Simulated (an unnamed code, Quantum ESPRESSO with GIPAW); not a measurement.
## Solid-state NMR of TlF by GIPAW

Aim: the magnetic shielding of every site in TlF.

**The experiment.** The 19F shift is -19.1 ppm against CFCl3, in “NMR shieldings from density functional perturbation theory: GIPAW versus all-electron calculations” (2016; arXiv:1609.03770), quoting earlier work.

Program: Quantum ESPRESSO with GIPAW 8.0dev (patched build). Level of theory: DFT, PBEsol, plane-wave PAW (pslibrary 1.0.0 recipes), scalar-relativistic, GIPAW; a patched development version of the program. Results are calculated unless marked as measured.

**1. The starting structure**

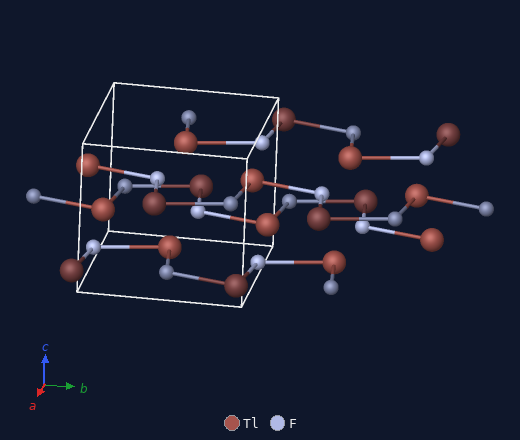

The starting structure, seen slightly off an axis (thallium brown, fluorine light blue). 1×2×1 cells are drawn. Some periodic images of atoms are drawn too.

As a file:

```cif
data_structure
_symmetry_space_group_name_H-M 'Pbcm'
_symmetry_Int_Tables_number 57
_cell_length_a 6.0956
_cell_length_b 5.4886
_cell_length_c 5.1830
_cell_angle_alpha 90.000
_cell_angle_beta 90.000
_cell_angle_gamma 90.000
_cell_volume 173.40
loop_
_atom_site_label
_atom_site_type_symbol
_atom_site_symmetry_multiplicity
_atom_site_Wyckoff_symbol
_atom_site_fract_x
_atom_site_fract_y
_atom_site_fract_z
_atom_site_occupancy
Tl1 Tl 4 d 0.74682 0.50735 0.25000 1
F1 F 4 d 0.14381 0.56415 0.25000 1
```

The cell is an entry of the Crystallography Open Database.

This structure had its atoms relaxed beforehand (DFT, PBEsol, plane-wave PAW (pslibrary 1.0.0 recipes), Quantum ESPRESSO with GIPAW), starting from the database entry, since shieldings follow bond lengths closely.

**2. Self-consistent run**

First the ground state. The response equations take the occupied wavefunctions as exact, so conv_thr is set much tighter than for an energy. No empty states are asked for: the response is solved without them. The mesh has a spacing of 0.23 Å⁻¹ at most. The PAW files were made with ld1.x from the pslibrary 1.0.0 recipes, with GIPAW reconstruction switched on (the recipe of F slightly mended, as the packaged one fails to give a sound file).

Contents of scf.in:

```
&control
  calculation = 'scf'
  prefix = 'x'
  outdir = './tmp/'
  pseudo_dir = './'
/
&system
  ibrav = 0
  nat = 8
  ntyp = 2
  ecutwfc = 55
  ecutrho = 330
  nbnd = 40
/
&electrons
  conv_thr = 1.0d-10
  mixing_beta = 0.7
  electron_maxstep = 100
/
ATOMIC_SPECIES
  Tl 204.380 Tl.pbesol-dn-kjpaw_psl.1.0.0-gipaw.UPF
  F 18.998 F.pbesol-n-kjpaw_psl.1.0.0-gipaw.UPF
CELL_PARAMETERS angstrom
  6.09556000 0.00000000 0.00000000
  0.00000000 5.48860000 0.00000000
  0.00000000 0.00000000 5.18300000
ATOMIC_POSITIONS crystal
  Tl 0.74681675 0.50735013 0.25000000
  Tl 0.25318325 0.49264987 0.75000000
  Tl 0.74681675 0.99264987 0.75000000
  Tl 0.25318325 0.00735013 0.25000000
  F 0.14380543 0.56414660 0.25000000
  F 0.85619457 0.43585340 0.75000000
  F 0.14380543 0.93585340 0.75000000
  F 0.85619457 0.06414660 0.25000000
K_POINTS automatic
  5 5 6 1 1 1
```

Started as:

```bash
$ mpirun -np 4 pw.x -nk 4 -in scf.in > scf.out
```

Log:

```text
using ibrav=0 with symmetry is DISCOURAGED, use correct ibrav instead

     bravais-lattice index     =            0
     lattice parameter (alat)  =      11.5189  a.u.
     unit-cell volume          =    1170.1809 (a.u.)^3
     number of atoms/cell      =            8
     number of atomic types    =            2
     number of electrons       =        80.00
     number of Kohn-Sham states=           40
     kinetic-energy cutoff     =      55.0000  Ry
     charge density cutoff     =     330.0000  Ry
     scf convergence threshold =      1.0E-10
     mixing beta               =       0.7000
     number of iterations used =            8  plain     mixing
     Exchange-correlation= SLA-PW-PSX-PSC
                           (   1   4  10   8   0   0   0)
[...]
Tl               13.00   204.38000     Tl( 1.00)
     F                 7.00    18.99800     F ( 1.00)

      8 Sym. Ops., with inversion, found ( 6 have fractional translation)
[...]
number of k points=    27
[...]
Dense  grid:   118413 G-vectors     FFT dimensions: (  72,  60,  60)

     Smooth grid:    64517 G-vectors     FFT dimensions: (  60,  50,  48)

     Initial potential from superposition of free atoms

     starting charge      79.9824, renormalised to      80.0000
     Starting wfcs are   52 randomized atomic wfcs

     Self-consistent Calculation

     iteration #  1     ecut=    55.00 Ry     beta= 0.70
     Davidson diagonalization with overlap
     ethr =  1.00E-02,  avg # of iterations =  1.0

     total energy              =   -3538.22219495 Ry
     estimated scf accuracy    <       1.13070897 Ry

     iteration #  2     ecut=    55.00 Ry     beta= 0.70
     Davidson diagonalization with overlap
     ethr =  1.41E-03,  avg # of iterations =  4.5

     total energy              =   -3538.21967845 Ry
     estimated scf accuracy    <       3.35079430 Ry

     iteration #  3     ecut=    55.00 Ry     beta= 0.70
     Davidson diagonalization with overlap
     ethr =  1.41E-03,  avg # of iterations =  3.1

     total energy              =   -3538.83744313 Ry
     estimated scf accuracy    <       0.01320747 Ry

[...]
total energy              =   -3538.84339631 Ry
[...]
iteration # 13     ecut=    55.00 Ry     beta= 0.70
     Davidson diagonalization with overlap
     ethr =  5.59E-12,  avg # of iterations =  2.0

     total energy              =   -3538.84339632 Ry
     estimated scf accuracy    <          3.7E-10 Ry

     iteration # 14     ecut=    55.00 Ry     beta= 0.70
     Davidson diagonalization with overlap
     ethr =  4.64E-13,  avg # of iterations =  3.2

     End of self-consistent calculation
     [one-electron energies left out]

!    total energy              =   -3538.84339632 Ry
     total all-electron energy =   -162721.605297 Ry
     estimated scf accuracy    <          3.7E-11 Ry

     The total energy is the sum of the following terms:
     one-electron contribution =    -205.51682894 Ry
     hartree contribution      =     170.90676277 Ry
     xc contribution           =    -166.31861934 Ry
     ewald contribution        =    -439.82318544 Ry
     one-center paw contrib.   =   -2898.09152536 Ry

     convergence has been achieved in  14 iterations
[...]
JOB DONE.
```

Elapsed: 75 s, on 4 MPI ranks of Arm Neoverse V1, shared host; peak memory 1 GiB; 5 min of CPU time.

It converged in 14 cycles to an estimated accuracy of 4e-11 Ry, on 27 irreducible k-points.

**3. GIPAW: job nmr**

The job finds the current that a weak uniform field induces (applied as a long wave, q_gipaw) and the field that this current makes at each nucleus. On atoms with p or d valence electrons much of the paramagnetic part arises close to the nucleus, where the PAW partial waves rebuild the true states. pawproj makes the reconstruction use the PAW data sets' own projectors.

Contents of nmr.in:

```
&inputgipaw
  job = 'nmr'
  prefix = 'x'
  tmp_dir = './tmp/'
  restart_mode = 'from_scratch'
  verbosity = 'low'
  q_gipaw = 0.01
  spline_ps = .true.
  conv_threshold = 1.0d-14
  use_nmr_macroscopic_shape = .false.
  pawproj(1) = .true.
  pawproj(2) = .true.
/
```

Started as:

```bash
$ mpirun -np 4 gipaw.x -in nmr.in > nmr.out
```

Log:

```text
[banner, memory and clock lines left out]
[a note of our patched build left out]

     Parallelizing q-star over 1 images

     IMPORTANT: XC functional enforced from input :
     Exchange-correlation= PBESOL
                           (   1   4  10   8   0   0   0)
     Any further DFT definition will be discarded
     Please, verify this is what you really want

[...]
alpha_pv=     41.4831 eV

     spline_ps is .false., expect some extrapolation errors

     q-space interpolation up to    66.00 Rydberg

     GIPAW job: nmr
     NMR macroscopic correction: no
[...]
Computing the magnetic susceptibility     isolve=0    ethr=  0.1000E-13
     Starting from scratch
     k-point #    1 of    27      pool #  1    cpu time:       1.2
[...]
End of magnetic susceptibility calculation

     f-sum rule (1st term):
           -73.5835          0.0000          0.0000
             0.0000        -73.5742          0.0000
             0.0000          0.0000        -73.5711

     f-sum rule (2nd term):
            -1.4513          0.0000          0.0000
             0.0000         -1.4604          0.0000
             0.0000          0.0000         -1.4637

     f-sum rule (should be   -75.0232):
           -75.0348          0.0000          0.0000
             0.0000        -75.0346          0.0000
             0.0000          0.0000        -75.0348

[... susceptibilities left out ...]
     Contributions to the NMR chemical shifts: -------------------------------

     Macroscopic shape contribution in ppm:                    0.00
             0.0000          0.0000          0.0000
             0.0000          0.0000          0.0000
             0.0000          0.0000          0.0000

     Core contribution in ppm:

     Atom  1  Tl  pos: (  0.746817  0.456831  0.212573)  core sigma:       10872.06
     Atom  2  Tl  pos: (  0.253183  0.443595  0.637718)  core sigma:       10872.06
     Atom  3  Tl  pos: (  0.746817  0.893808  0.637718)  core sigma:       10872.06
     Atom  4  Tl  pos: (  0.253183  0.006618  0.212573)  core sigma:       10872.06
     Atom  5  F   pos: (  0.143805  0.507972  0.212573)  core sigma:         305.83
     Atom  6  F   pos: (  0.856195  0.392454  0.637718)  core sigma:         305.83
     Atom  7  F   pos: (  0.143805  0.842667  0.637718)  core sigma:         305.83
     Atom  8  F   pos: (  0.856195  0.057759  0.212573)  core sigma:         305.83

     Bare contribution in ppm:

     Atom  1  Tl  pos: (  0.746817  0.456831  0.212573)  bare sigma:         127.26
[...]
Atom  2  Tl  pos: (  0.253183  0.443595  0.637718)  bare sigma:         127.26
[...]
Atom  3  Tl  pos: (  0.746817  0.893808  0.637718)  bare sigma:         127.26
[...]
Atom  4  Tl  pos: (  0.253183  0.006618  0.212573)  bare sigma:         127.26
[...]
Atom  5  F   pos: (  0.143805  0.507972  0.212573)  bare sigma:          56.36
[...]
Atom  6  F   pos: (  0.856195  0.392454  0.637718)  bare sigma:          56.36
[...]
Atom  7  F   pos: (  0.143805  0.842667  0.637718)  bare sigma:          56.36
[...]
Atom  8  F   pos: (  0.856195  0.057759  0.212573)  bare sigma:          56.36
[...]
Diamagnetic contribution in ppm:

     Atom  1  Tl  pos: (  0.746817  0.456831  0.212573)  dia sigma:          31.81
[...]
Atom  2  Tl  pos: (  0.253183  0.443595  0.637718)  dia sigma:          31.81
[...]
Atom  3  Tl  pos: (  0.746817  0.893808  0.637718)  dia sigma:          31.81
[...]
Atom  4  Tl  pos: (  0.253183  0.006618  0.212573)  dia sigma:          31.81
[...]
Atom  5  F   pos: (  0.143805  0.507972  0.212573)  dia sigma:          42.46
[...]
Atom  6  F   pos: (  0.856195  0.392454  0.637718)  dia sigma:          42.46
[...]
Atom  7  F   pos: (  0.143805  0.842667  0.637718)  dia sigma:          42.46
[...]
Atom  8  F   pos: (  0.856195  0.057759  0.212573)  dia sigma:          42.46
[...]
Paramagnetic contribution in ppm:

     Atom  1  Tl  pos: (  0.746817  0.456831  0.212573)  para sigma:         142.96
[...]
Atom  2  Tl  pos: (  0.253183  0.443595  0.637718)  para sigma:         142.96
[...]
Atom  3  Tl  pos: (  0.746817  0.893808  0.637718)  para sigma:         142.96
[...]
Atom  4  Tl  pos: (  0.253183  0.006618  0.212573)  para sigma:         142.96
[...]
Atom  5  F   pos: (  0.143805  0.507972  0.212573)  para sigma:          69.55
[...]
Atom  6  F   pos: (  0.856195  0.392454  0.637718)  para sigma:          69.55
[...]
Atom  7  F   pos: (  0.143805  0.842667  0.637718)  para sigma:          69.55
[...]
Atom  8  F   pos: (  0.856195  0.057759  0.212573)  para sigma:          69.55
[...]
Paramagnetic US occ-occ contribution in ppm:

     Atom  1  Tl  pos: (  0.746817  0.456831  0.212573)  para_oo sigma:          -5.96
[...]
Atom  2  Tl  pos: (  0.253183  0.443595  0.637718)  para_oo sigma:          -5.96
[...]
Atom  3  Tl  pos: (  0.746817  0.893808  0.637718)  para_oo sigma:          -5.96
[...]
Atom  4  Tl  pos: (  0.253183  0.006618  0.212573)  para_oo sigma:          -5.96
[...]
Atom  5  F   pos: (  0.143805  0.507972  0.212573)  para_oo sigma:           0.39
[...]
Atom  6  F   pos: (  0.856195  0.392454  0.637718)  para_oo sigma:           0.39
[...]
Atom  7  F   pos: (  0.143805  0.842667  0.637718)  para_oo sigma:           0.39
[...]
Atom  8  F   pos: (  0.856195  0.057759  0.212573)  para_oo sigma:           0.39
[...]
Paramagnetic US L_R Q_R contribution in ppm:

     Atom  1  Tl  pos: (  0.746817  0.456831  0.212573)  para_lq sigma:       -2021.30
[...]
Atom  2  Tl  pos: (  0.253183  0.443595  0.637718)  para_lq sigma:       -2021.30
[...]
Atom  3  Tl  pos: (  0.746817  0.893808  0.637718)  para_lq sigma:       -2021.30
[...]
Atom  4  Tl  pos: (  0.253183  0.006618  0.212573)  para_lq sigma:       -2021.30
[...]
Atom  5  F   pos: (  0.143805  0.507972  0.212573)  para_lq sigma:        -347.20
[...]
Atom  6  F   pos: (  0.856195  0.392454  0.637718)  para_lq sigma:        -347.20
[...]
Atom  7  F   pos: (  0.143805  0.842667  0.637718)  para_lq sigma:        -347.20
[...]
Atom  8  F   pos: (  0.856195  0.057759  0.212573)  para_lq sigma:        -347.20
[...]
Total NMR chemical shifts in ppm: ---------------------------------------
     (adopting the Simpson convention for anisotropy and asymmetry)-----------

     Atom  1  Tl  pos: (  0.746817  0.456831  0.212573)  Total sigma:        9146.84
          9422.5431       -142.2704         -0.0000
          -112.1388       9049.1337         -0.0000
            -0.0000         -0.0000       8968.8397

     Tl      1    anisotropy:    472.38    eta:    0.1304
[...]
Atom  2  Tl  pos: (  0.253183  0.443595  0.637718)  Total sigma:        9146.84
[... its tensor is left out ...]
     Atom  3  Tl  pos: (  0.746817  0.893808  0.637718)  Total sigma:        9146.84
[... its tensor is left out ...]
     Atom  4  Tl  pos: (  0.253183  0.006618  0.212573)  Total sigma:        9146.84
[... its tensor is left out ...]
     Atom  5  F   pos: (  0.143805  0.507972  0.212573)  Total sigma:         127.39
           140.7923          7.9587         -0.0000
            35.6810        126.7164         -0.0000
             0.0000          0.0000        114.6728

     F       5    anisotropy:     43.93    eta:    0.1313
[...]
Atom  6  F   pos: (  0.856195  0.392454  0.637718)  Total sigma:         127.39
[... its tensor is left out ...]
     Atom  7  F   pos: (  0.143805  0.842667  0.637718)  Total sigma:         127.39
[... its tensor is left out ...]
     Atom  8  F   pos: (  0.856195  0.057759  0.212573)  Total sigma:         127.39
[... its tensor is left out ...]
```

Run time: 24 min. Hardware: 4 MPI ranks; peak memory 0.54 GiB.

The f-sum rule is met to 0.012 of 75.0 (0.02 %). Converged shieldings require that this miss be small, but a small miss does not prove them.

From the symmetric part of each tensor, with principal values σ11 ≤ σ22 ≤ σ33: σ_iso is their mean, the span is σ33 − σ11 and the skew 3(σ_iso − σ22)/span. (gipaw.x prints an anisotropy in another convention.)

| site | atom no. | atoms in cell | σ_iso (ppm) | span (ppm) | skew |
| --- | --- | --- | --- | --- | --- |
| Tl | 1 | 4 | 9147 | 493 | 0.83 |
| F | 5 | 4 | 127.4 | 45.9 | 0.83 |

The macroscopic shape term is switched off. For a spherical sample the valence susceptibility of this run would add about 12 ppm to every site, a rough estimate, since the susceptibility converges slowly and lacks part of the PAW terms. Differences within the crystal don't depend on it, but shieldings of different compounds can't be compared to better than a few ppm without it.

In this run the largest span among the lighter atoms is that of F (site symmetry m), with principal values 110.8, 114.7 and 156.7 ppm.

**4. NMR parameters by site**

Covalently bonded atoms count as neighbours within 1.18 times the sum of their radii. Otherwise a cation's neighbours lie within 1.2 times its shortest bond (1.3 for large cations, each anion's radius taken off where they differ), and an anion's are the cations that count it.

| site | atom no. | atoms in cell | surroundings | bonds (Å) | σ_iso (ppm) |
| --- | --- | --- | --- | --- | --- |
| Tl | 1 | 4 | TlF5 | 2.44 to 3.13 | 9147 |
| F | 5 | 4 | bound to Tl5 | 2.44 to 3.13 | 127.4 |

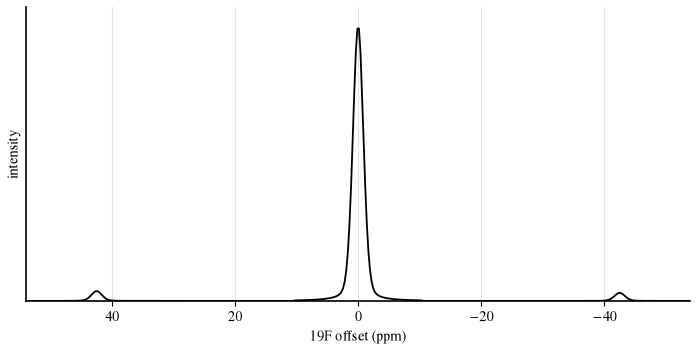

Simulated spectrum: 19F MAS at 40 kHz, 23.5 T (941.8 MHz), lines broadened by 2 ppm; the axis counts ppm from the isotropic position of F, as −Δσ; rigid lattice, with dipolar and J couplings left out. Lines over 1.5 % of the strongest (ppm: area): 42.5: 0.04, 0.0: 1.00, -42.5: 0.03. Spinning sidebands lie 42.5 ppm apart.

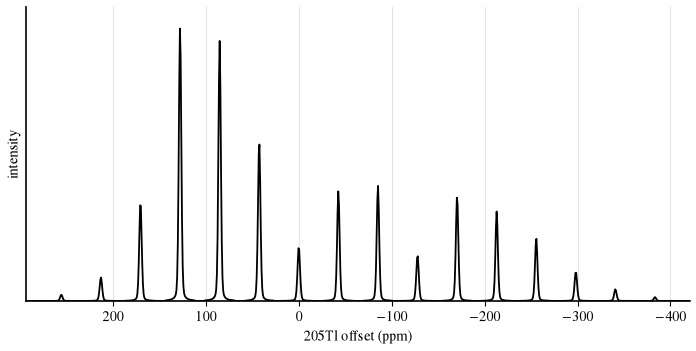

Simulated spectrum: 205Tl MAS at 15 kHz, 14.1 T (352.1 MHz), lines broadened by 3 ppm; the axis counts ppm from the isotropic position of Tl, as −Δσ; rigid lattice, with dipolar and J couplings left out. Lines over 1.5 % of the strongest (ppm: area): 256: 0.02, 213: 0.09, 170: 0.37, 128: 1.00, 85: 0.93, 43: 0.59, 0: 0.20, -43: 0.40, -85: 0.42, -128: 0.17, -170: 0.39, -213: 0.32, -256: 0.23, -298: 0.11, -341: 0.04. Spinning sidebands lie 42.6 ppm apart.

**5. Cost against result**

Each row names what was changed: the structure as given shows what the relaxation did; another cutoff tests the basis.

Changes of σ_iso (ppm) against the run above (PBEsol, cutoffs 55 and 330 Ry, mesh 5×5×6, 1.7 h). Times are CPU times of pw.x and gipaw.x together, on 4 MPI ranks of Arm Neoverse V1, shared host; on a shared host they are rough. A run is marked as doubtful where the f-sum miss passes 0.015 electrons, or that much for each three atoms in larger cells (with Tl, Pb, Hg, Bi or Sn a third of that, or a mesh spacing over 0.26 Å⁻¹), or where the susceptibility is unphysically large.

| run | CPU time | f-sum miss | Tl | F |
| --- | --- | --- | --- | --- |
| structure as given | 1.7 h | 0.012 | +4.3 | -0.9 |
| cutoffs 40 and 320 Ry (marked) | 60 min | 0.10 | +9.8 | +0.8 |

The largest move is +9.8 ppm, on Tl, from cutoffs 40 and 320 Ry.

**6. Against experiment**

Without a fitted line the measured shift still tests the calculation: for an exact theory σ + δ is one number for all compounds of a nucleus, up to the shape term, which is left out of σ and differs by some ppm between compounds.

| nucleus, site | σ_iso (ppm) | measured δ (ppm) | σ + δ (ppm) | σ + δ of other compounds, same level |
| --- | --- | --- | --- | --- |
| 19F, F | 127.4 | -19.1 | 108.3 | HgF2 141.3 |

**7. What came out**

```yaml
19f_shielding_without_shape_term: 127.4 ppm
205tl_shielding_without_shape_term: 9147 ppm
```

19F has one site (bound to Tl5), with isotropic shielding 127.4 ppm (shape term left out). A shift needs a reference, δ = σ_ref − σ, fixed on measured compounds; for 19F of this kind at this level too few were at hand, or they scattered too widely about a line, so none is given. For 19F, σ + δ is 108.3 ppm here and 141.3 ppm in HgF2: with that reference and slope one the shift would be off by +33.0 ppm. A finer mesh and a higher cutoff were not carried through on these files. Spin-orbit coupling is missing, which matters for Tl and for the light atoms bound to such centres. The scalar-relativistic files are used with non-relativistic response operators, which weighs most on the heavy atoms' own shieldings. This build of gipaw.x prints that it is not audited and that its numbers are no references by themselves. It also reports spline_ps as false although the input sets it; why was not traced.

[Banner, clock, file and message-heading lines were taken out of the pw.x and gipaw.x logs.]

[Logs are printed without paths, hosts, clocks, repeated set-up lines and the standing remarks that a program may print on its own settings, such as how far it seeks lower states.]

[Hosts, paths, dates, database ids (printed as entryN), source tags and the programs' standing remarks are cut or masked in the printed files.]

[Where no reference line passes its bar on scatter, no shift is given, so a measured shift of this compound may stand uncompared.]
